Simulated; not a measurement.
# Run report: TaSi2, single-point calculation

- system: TaSi2 (9 atoms in the cell)
- method: DFT PBE, scalar-relativistic, plane waves, PAW; levels and slopes on a dense k mesh at the converged density, no spin polarisation

The structure derives from an entry of the Crystallography Open Database. Figures and captions count atoms from 1; the log counts them from 0 in places.

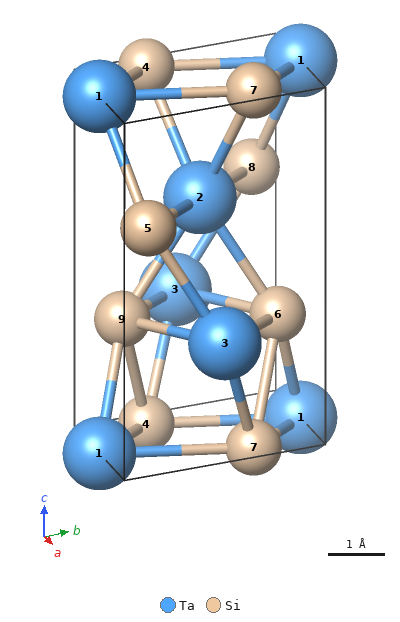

The input geometry (ball-and-stick view of the cell of the calculation, seen slightly off an axis; atoms are numbered from 1 in the order of the input).

### The input
```yaml
crystal:
  lattice:
    - [4.7839, 0.0, 0.0]
    - [-2.39195, 4.14297893, 0.0]
    - [0.0, 0.0, 6.57]
  atoms:
    - { symbol: Ta, position: [0.5, 0.0, 0.0] }
    - { symbol: Ta, position: [0.5, 0.5, 0.66666667] }
    - { symbol: Ta, position: [0.0, 0.5, 0.33333333] }
    - { symbol: Si, position: [0.15897, 0.31794, 0.0] }
    - { symbol: Si, position: [0.84103, 0.15897, 0.66666667] }
    - { symbol: Si, position: [0.68206, 0.84103, 0.33333333] }
    - { symbol: Si, position: [0.84103, 0.68206, 0.0] }
    - { symbol: Si, position: [0.15897, 0.84103, 0.66666667] }
    - { symbol: Si, position: [0.31794, 0.15897, 0.33333333] }
basis:
  ecutwfc: 420
kpoints:
  mp_grid: { grid: [12, 12, 6] }
hamiltonian:
  xc: pbe
scf:
  occupations: { method: gaussian, width: 0.05 }
output:
  forces: true
  eigenvalues: true
  eigenstates:
    nscf_kmesh: { grid: [24, 24, 16] }
    top_band: c6
    de_dk: true
    localisation: true
  stress: true
checkpoint:
  write: ck
  compress: false
  write_wavefunctions: false
  write_every: 100000
```

Run on 4 threads of AMD EPYC (Zen 3), 32 GiB of memory available, shared host.

Launch command:
```bash
dft run input.yaml --threads 4 --pin off --max-ram 9216MiB --backend cpu --events-out ev --progress --plain --runs-dir out
```

### Output
```
Engine: dft, x86_64-unknown-linux-gnu
Pseudopotentials: kind: paw
Pseudopotential: Ta, paw, valence charge 13, recommended cutoff 420 eV (normal), Ta.paw
Pseudopotential: Si, paw, valence charge 4, recommended cutoff 420 eV (normal), Si.paw
Functional definition: PBE
  parameter kappa = 0.804
  parameter beta = 0.06672455060314922
  exchange = pbe_x(kappa = kappa, mu = beta*pi^2/3)
  correlation = pbe_c(beta = beta)
Crystal: 9 atoms, lattice volume = 130.215 Å³
Basis set: ecut = 420 eV, 2523 PW (Γ), exchange–correlation on 64×64×90 points (8 copies of the dense FFT grid, shifted against one another)
Bands: 41, of which v1, the nominal top of the filled ones, is band 32 counted from 1 (31 counted from 0)
Symmetry: 12 space group operations
Space group: P6422 (ITA 181), of the structure as read, at distance tolerance 5.1e-5 Å
k-points: 76 of 864 (time reversal used)
Non-local potential: Ta, projectors of the file, l = 0: 3, l = 1: 2, l = 2: 2, l = 3: 1
Non-local potential: Si, projectors of the file, l = 0: 2, l = 1: 2, l = 2: 2
PAW form: soft (Blöchl's): semilocal exchange-correlation on the pseudo side does not see the compensation charge
PAW one-centre angular grid: Ta, 590 points (default); XC on 64 Gauss nodes
PAW one-centre angular grid: Si, 110 points (default); XC on 64 Gauss nodes
Initial density: superposition of atomic densities (neutral atoms: chi_scale 0, normalization atom), corrected by the library's trained network
Initial wavefunctions: pseudopotential atomic-orbital guess
Functional: x = pbe(κ = 0.804, μ = 0.2195149727645171), c = pbe(β = 0.06672455060314922)
SCF iter   1: F=—  HF=-33615.905911 eV  |F-HF|=—  |Δ(HF+E_count)|=         —  Δρ=4.05e-3  dr2=1.28e-2  ethr=1.77e-3  ⟨swp⟩=6.9  Hψ=14685  notcnv=0  defer=16
preconditioner: auto → Kerker (q_TF=auto, 2.417 Å⁻¹)  [metal: Δε(μ)=0.012 eV  Ē_g=7.359 eV  σ=0.050 eV  W_gap=0.14  n_scr=22 (ndim 8)  ℏωp=20.3 eV  f_vac=0.000  D(μ)=2.96/eV (n_scr^D=22)]
SCF iter   2: F=—  HF=-33615.907023 eV  |F-HF|=—  |Δ(HF+E_count)|=   1.11e-3  Δρ=2.29e-3  dr2=3.51e-3  ethr=2.03e-5  ⟨swp⟩=2.1  Hψ=4351  notcnv=0  defer=69
SCF iter   3: F=—  HF=-33615.907842 eV  |F-HF|=—  |Δ(HF+E_count)|=   8.18e-4  Δρ=4.63e-4  dr2=2.63e-4  ethr=5.57e-6  ⟨swp⟩=2.0  Hψ=4267  notcnv=0  defer=69
SCF iter   4: F=—  HF=-33615.907818 eV  |F-HF|=—  |Δ(HF+E_count)|=   2.36e-5  Δρ=9.40e-5  dr2=1.23e-5  ethr=4.17e-7  ⟨swp⟩=2.5  Hψ=4131  notcnv=0  defer=69
SCF iter   5: F=—  HF=-33615.907874 eV  |F-HF|=—  |Δ(HF+E_count)|=   5.60e-5  Δρ=1.58e-5  dr2=3.23e-7  ethr=1.94e-8  ⟨swp⟩=2.1  Hψ=4341  notcnv=0  defer=69
SCF iter   6: F=—  HF=-33615.907871 eV  |F-HF|=—  |Δ(HF+E_count)|=   3.14e-6  Δρ=2.22e-6  dr2=6.36e-9  ethr=5.13e-10  ⟨swp⟩=2.4  Hψ=4239  notcnv=0  defer=69
SCF iter   7: F=—  HF=-33615.907871 eV  |F-HF|=—  |Δ(HF+E_count)|=  4.58e-10  Δρ=3.74e-7  dr2=1.68e-10  ethr=1.01e-11  ⟨swp⟩=2.0  Hψ=4144  notcnv=0  defer=69
SCF iter   8: F=-33615.907871 eV  HF=-33615.907871 eV  |F-HF|=0.00e0  |Δ(HF+E_count)|=    0.00e0  Δρ=3.99e-8  dr2=1.89e-12  ethr=1.00e-12  ⟨swp⟩=11.7  Hψ=16359  notcnv=0
SCF 1 converged in 8 iterations: F = -33615.907871 eV  dr2 = 1.89e-12
  greatest PAW one-centre occupation: 1.000 electrons in one spin orbital (limit 2), on the Ta atom at site 2 (counted from 0), in its partial waves of l = 0
```

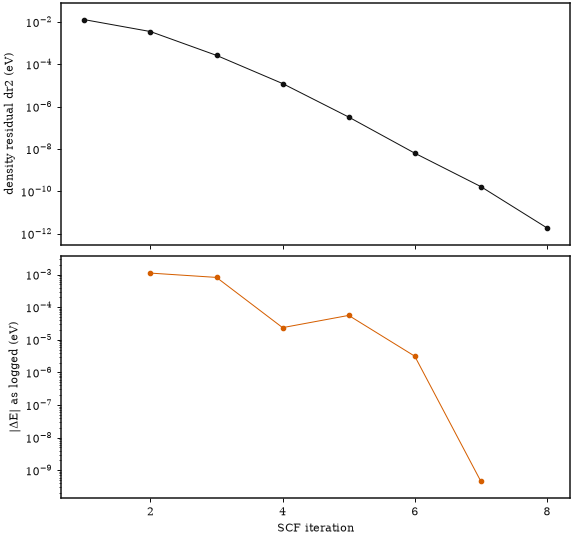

Convergence of the self-consistent field: density residual dr2 and size of the energy change against the SCF iteration. The residual falls at every step.

```
NSCF: frozen V_eff on 549 k-points
SCF converged after 8 iterations
Free energy (F): -33615.907871 eV
Harris-Foulkes:  -33615.907871 eV  (|F-HF|=0.00e0)
Internal energy: -33615.904266 eV  (E = F + TS)
E sigma→0 (E₀):  -33615.906069 eV
Entropy (-TS):   -0.003605 eV (-0.401 meV/atom)
Fermi energy:    15.210614 eV
--- Per-component energies (eV) ---
  E_band       = -255.573697
  E_kinetic    = 1362.501435
  E_local      = -2336.844644  (includes V_loc(G=0)·N_el)
  E_nonlocal   = 196.388267
  E_hartree    = 893.909853
  E_xc         = -998.523898
  E_vxc        = -908.950829  (∫ρ·V_xc dr)
  E_paw        = -28267.721798  (= ΣΔE_a)
  E_vpaw       = -356.488099  (= ΣTr[D̂ρ^β])
  E_aug_tail   = 0.000487  (compensation charges beyond the density's cutoff)
  E_ewald      = -4465.613966
  E_smearing   = -0.003605  (= −TS)
  E_closure    = 0.000000  (closes the sum)
  Σ components = -33615.907871   (vs F -33615.907871, Δ=0.00e0)
--- Forces (eV/Å), atoms counted from 1 ---
  atom   1  Ta     0.00000000     0.00000000    -0.00000000
  atom   2  Ta     0.00000000     0.00000000     0.00000000
  atom   3  Ta    -0.00000000    -0.00000000    -0.00000000
  atom   4  Si     0.00000000    -0.00711616    -0.00000000
  atom   5  Si     0.00616278    -0.00355808     0.00000000
  atom   6  Si     0.00616278     0.00355808    -0.00000000
  atom   7  Si    -0.00000000     0.00711616     0.00000000
  atom   8  Si    -0.00616278     0.00355808     0.00000000
  atom   9  Si    -0.00616278    -0.00355808    -0.00000000
  max |Σ_I F_I| component: 1.67e-16 eV/Å
--- Stress (GPa, compression-positive) ---
        2.407874       0.000000       0.000000
       -0.000000       2.407874      -0.000000
       -0.000000       0.000000       2.729703
  P = ⅓ Tr σ = 2.5152 GPa (25.152 kbar)
--- Band table (eV; the first three rows and the last of 76) ---
  k-point 0: bands = ["-52.4421", "-52.4268", "-52.4268", "-19.1328", "-19.1316", "-19.1316", "-19.0642", "-19.0642", "-18.9692", "-18.9652", "-18.9612", "-18.9612", "1.8168", "5.1348", "5.1348", "8.6481", "9.2384", "9.2384", "9.3600", "9.3600", "10.3902", "11.3446", "11.3446", "11.7173", "12.6534", "12.6534", "12.6987", "12.6987", "12.7557", "13.0085", "13.0085", "13.7070", "15.9354", "18.1813", "18.1813", "18.6350", "18.7443", "18.7603", "19.0903", "19.0903", "19.2242"]
  k-point 1: bands = ["-52.4415", "-52.4301", "-52.4241", "-19.1575", "-19.1280", "-19.0987", "-19.0673", "-19.0659", "-18.9763", "-18.9758", "-18.9671", "-18.9445", "1.9258", "4.2594", "6.0062", "8.7403", "8.9658", "9.2596", "9.5604", "9.7247", "10.3599", "10.4790", "11.0967", "11.4171", "12.4877", "12.7413", "12.8662", "12.9534", "12.9880", "13.0988", "13.5395", "13.6557", "16.3074", "17.5592", "18.1684", "18.5407", "18.7515", "18.7862", "19.0115", "19.1731", "19.2215"]
  k-point 2: bands = ["-52.4397", "-52.4336", "-52.4223", "-19.1740", "-19.1148", "-19.0773", "-19.0705", "-19.0623", "-18.9965", "-18.9814", "-18.9723", "-18.9324", "2.2475", "3.4499", "6.7913", "8.7865", "9.0040", "9.3693", "9.3808", "9.8699", "10.2697", "10.4646", "10.5245", "10.8073", "12.4421", "12.6628", "12.8016", "12.9566", "13.0951", "13.2455", "13.5452", "14.9743", "16.8582", "17.7197", "17.7939", "18.1953", "18.6565", "18.6670", "18.8837", "19.1661", "19.1882"]
  k-point 75: bands = ["-52.4368", "-52.4293", "-52.4293", "-19.1739", "-19.1489", "-19.1489", "-19.0428", "-19.0428", "-18.9918", "-18.9592", "-18.9592", "-18.9400", "4.7327", "4.7327", "5.3112", "6.1715", "6.1715", "7.2727", "9.9463", "10.3727", "10.3727", "10.6666", "12.4055", "12.4055", "12.6374", "12.6374", "12.6630", "12.8324", "14.4495", "14.4495", "15.0491", "15.0491", "16.1428", "16.7711", "16.7711", "17.5052", "18.0386", "18.0386", "18.6428", "18.7423", "18.7423"]
--- Fermi surface from the table of eigenstates, both spin states counted (twice the sheets' area in a run without spin) ---
  How far the three rows differ hints at the mesh's error and does not bound it.
  reading                E - E_F (eV)   area (Å⁻²)  resistivity times mean free path along x, y, z (Ω·m²), under one mean free path over the surface
  by tetrahedra               -0.0149       15.744  1.9111e-15  1.9111e-15  2.0063e-15
  by the states' slopes       -0.0078       15.467  1.9380e-15  1.9380e-15  2.0586e-15
  on every second point       -0.0258       16.080  1.8758e-15  1.8758e-15  1.9540e-15
```

### Key numbers

```csv
quantity,value
outcome,converged
space group (tolerance 0.01 Å),P6₄22 (181)
electrons treated,63
free energy,−33615.9079 eV
Fermi energy,15.211 eV
pressure,2.52 GPa
largest force (length of the vector),0.007 eV/Å
wall time,55 s (CPU time 3.6 min)
peak memory,1.4 GiB
```

Spin–orbit coupling is left out, which matters for Ta.
